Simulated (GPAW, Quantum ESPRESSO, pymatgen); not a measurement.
# MnSi (Brownleeite): is the PBE cell converged?, part 2 of 2

A determination of MnSi (Brownleeite) (doi:10.1017/S0885715600017504, 1991; from the Crystallography Open Database) has the symmetry P2_13 by its coordinates and, in the standard setting, a = 4.5559 Å; the temperature isn't stated. Of 2 other database entries left by a screen for date, conditions and known doubts (one for each paper, copies merged, outliers from papers on other subjects dropped), 2 agree within 0.3 % on the edges; their volumes differ by -0.5 to +0.1 %. An edge of 4.5598 Å at 298 K is reported in arxiv:cond-mat/0702460. The calculations give a static lattice, without the thermal and zero-point expansion that the measured cell holds, so a cell somewhat smaller than measured can be the better one. Before PBE is judged against this, how far do numerical settings move its result?

Plane-wave DFT relaxations.

So far. Step 3 (PBE, k-mesh 4×4×4): PBE, k-mesh 4×4×4: volume error -2.5 %, against -2.5 % for PBE; the edges move by 0.01 % at most. Step 4 (PBE, cutoff 735 eV): PBE, cutoff 735 eV: volume error -2.5 %, against -2.5 % for PBE; the edges move by 0.01 % at most.

### Step 5. PBE, k-mesh 5×5×5

Level of this step: DFT, PBE, plane waves, GBRV 1.5 ultrasoft potentials, scalar-relativistic, ferromagnetic start, cell and ions relaxed at zero pressure, no thermal or zero-point expansion (Quantum ESPRESSO).

This run takes the base input with another k-mesh, to see whether the cell has converged in Brillouin-zone sampling.

The input, pw.in:

```
&control
  calculation = 'vc-relax'
  pseudo_dir = './'
  outdir = './tmp'
  disk_io = 'none'
  tstress = .true.
  tprnfor = .true.
  forc_conv_thr = 3.89e-04
  etot_conv_thr = 1.0e-4
  nstep = 60
/
&system
  ibrav = 0
  nat = 8
  ntyp = 2
  ecutwfc = 40
  ecutrho = 240
  occupations = 'smearing'
  smearing = 'fd'
  degauss = 0.00367
  nspin = 2
  starting_magnetization(1) = 0.60
/
&electrons
  conv_thr = 4.0e-08
  mixing_beta = 0.4
  electron_maxstep = 120
/
&ions
/
&cell
  press_conv_thr = 0.15
/
ATOMIC_SPECIES
  Mn 54.938 mn_pbe_v1.5.uspp.F.UPF
  Si 28.085 si_pbe_v1.uspp.F.UPF
CELL_PARAMETERS angstrom
  4.55590000 0.00000000 0.00000000
  0.00000000 4.55590000 0.00000000
  0.00000000 0.00000000 4.55590000
ATOMIC_POSITIONS crystal
  Mn 0.13950000 0.13950000 0.13950000
  Mn 0.36050000 0.86050000 0.63950000
  Mn 0.63950000 0.36050000 0.86050000
  Mn 0.86050000 0.63950000 0.36050000
  Si 0.84740000 0.84740000 0.84740000
  Si 0.65260000 0.15260000 0.34740000
  Si 0.34740000 0.65260000 0.15260000
  Si 0.15260000 0.34740000 0.65260000
K_POINTS automatic
  5 5 5 0 0 0
```

Run with:

```console
$ OMP_NUM_THREADS=1 mpirun -n 8 pw.x -nk 8 -in pw.in > pw.x.log
```

The program printed:

```text
[banner, memory and clock lines left out]
Program PWSCF v.7.5 starts

          URL

     Message from routine setup:
     using ibrav=0 with symmetry is DISCOURAGED, use correct ibrav instead

     G-vector sticks info

     bravais-lattice index     =            0
     lattice parameter (alat)  =       8.6094  a.u.
     unit-cell volume          =     638.1447 (a.u.)^3
     number of atoms/cell      =            8
[...]
Computing stress (Cartesian axis) and pressure

          total   stress  (Ry/bohr**3)                   (kbar)     P=        0.66
[...]
0.00000000   0.00000445   0.00000000            0.00        0.66        0.00
   0.00000000   0.00000000   0.00000445            0.00        0.00        0.66

     Message from routine punch:
     Nothing written, as per user request (disk_io='none')

     [... timings left out ...]
[key lines of the parts left out:]
!    total energy              =    -883.49160731 Ry
total magnetization       =     3.86 Bohr mag/cell
the Fermi energy is    15.9853 ev
convergence has been achieved in  17 iterations
```

Wall time 72 s (8 MPI ranks of Arm Neoverse V2, shared host); peak memory 0.88 GiB; 9.5 min of CPU time.

Conventional cell: a = 4.5164 Å (-0.87 %); volume 11.516 Å³ an atom; total moment 3.86 μB a primitive cell.

PBE, k-mesh 5×5×5: volume error -2.6 %, against -2.5 % for PBE; the edges move by 0.02 % at most.

### Step 6. PBE (QE, PseudoDojo)

Quantum ESPRESSO runs PBE again with another set of potentials, PseudoDojo 0.4.1 norm-conserving, and a cutoff of 1143 eV that wasn't tested.

pw.in, as its differences from that of step 5:

```diff
@@ -15,4 +15,4 @@
   ntyp = 2
-  ecutwfc = 40
-  ecutrho = 240
+  ecutwfc = 84
+  ecutrho = 336
   occupations = 'smearing'
@@ -34,4 +34,4 @@
 ATOMIC_SPECIES
-  Mn 54.938 mn_pbe_v1.5.uspp.F.UPF
-  Si 28.085 si_pbe_v1.uspp.F.UPF
+  Mn 54.938 Mn.upf
+  Si 28.085 Si.upf
 CELL_PARAMETERS angstrom
@@ -50,2 +50,2 @@
 K_POINTS automatic
-  5 5 5 0 0 0
+  7 7 7 0 0 0
```

The program printed:

```text
[banner, memory and clock lines left out]
Program PWSCF v.7.5 starts

          URL

     Message from routine setup:
     using ibrav=0 with symmetry is DISCOURAGED, use correct ibrav instead

     G-vector sticks info

     bravais-lattice index     =            0
     lattice parameter (alat)  =       8.6094  a.u.
     unit-cell volume          =     638.1447 (a.u.)^3
     number of atoms/cell      =            8
[...]
Computing stress (Cartesian axis) and pressure

          total   stress  (Ry/bohr**3)                   (kbar)     P=       -4.69
[...]
0.00000000  -0.00003187   0.00000000            0.00       -4.69        0.00
   0.00000000   0.00000000  -0.00003187            0.00        0.00       -4.69

     Message from routine punch:
     Nothing written, as per user request (disk_io='none')

     [... timings left out ...]
[key lines of the parts left out:]
!    total energy              =    -905.45078140 Ry
total magnetization       =     3.98 Bohr mag/cell
the Fermi energy is    16.2089 ev
convergence has been achieved in  15 iterations
```

Elapsed: 6.5 min, on 8 MPI ranks; peak memory 1.4 GiB; 52 min of CPU time.

Conventional cell: a = 4.5125 Å (-0.95 %); volume 11.486 Å³ an atom; total moment 3.98 μB a primitive cell.

The last calculation, on a fresh basis, leaves -0.47 GPa. That residue limits the comparison, and a cutoff test may show a larger error.

PBE (QE, PseudoDojo): volume error -2.8 %, against -2.5 % for PBE; the edges move by 0.11 % at most.

### Step 7. All runs together

```csv
run,Δa (%),ΔV (%),largest atom shift from the start (Å),wall time
PBE,-0.84,-2.5,0.023,2.4 min
"PBE, k-mesh 4×4×4",-0.83,-2.5,0.023,72 s
"PBE, cutoff 735 eV",-0.84,-2.5,0.024,4.1 min
"PBE, k-mesh 5×5×5",-0.87,-2.6,0.024,72 s
"PBE (QE, PseudoDojo)",-0.95,-2.8,0.022,6.5 min
```

Shifts are changes of fractional coordinates times the final cell. Quantum ESPRESSO times are on 8 MPI ranks of Arm Neoverse V2, shared host.

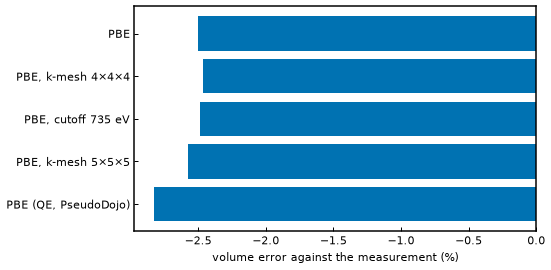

Volume error of each run; bars to the left are cells smaller than measured.

### Step 8. Outcome

| Item | Value |
| --- | --- |
| measured volume | 11.820 Å³ an atom |
| PBE, base settings | 11.525 Å³ an atom (-2.5 %) |
| range over the runs of the table | -2.8 to -2.5 % |

What this shows: Among the runs of the table, settings and potentials move the PBE volume by 0.3 points at most (PBE (QE, PseudoDojo)) and single edges by 0.11 %, against a volume error of -2.5 % in the base run. A higher cutoff moves no edge by more than 0.01 %; the mesh wasn't tightened in the runs shown. With other potentials the volume differs by -0.3 points (PBE (QE, PseudoDojo)); their own cutoffs and meshes weren't tested, so this compares set-ups and not programs. Thermal and zero-point motion add to the measured volume, from a few tenths of a percent in stiff or open networks to a few percent in soft salts, soft metals and crystals of the lightest elements. A static lattice lacks it, so the fair target lies below the measured volume, by an amount that wasn't calculated. The other entries differ from the reference by up to 0.5 % in volume. All magnetic runs start ferromagnetic and no other order was tried. Where the real compound is an antiferromagnet or a paramagnet, as most 3d oxides, halides and chalcogenides are, the errors mix the functional with the wrong order and are no fair test of it. The series held 12 more runs that this account leaves out, of which 2 used unsound settings on purpose and 3 others didn't finish. Their results may lie outside the ranges given here.

[Logs are printed without paths, hosts, clocks, repeated set-up lines and the standing remarks that a program may print on its own settings, such as how far it seeks lower states.]

[Hosts, paths, dates, database ids (printed as entryN), source tags and the programs' standing remarks are cut or masked in the printed files.]

[Quantum ESPRESSO's closing line is left out.]
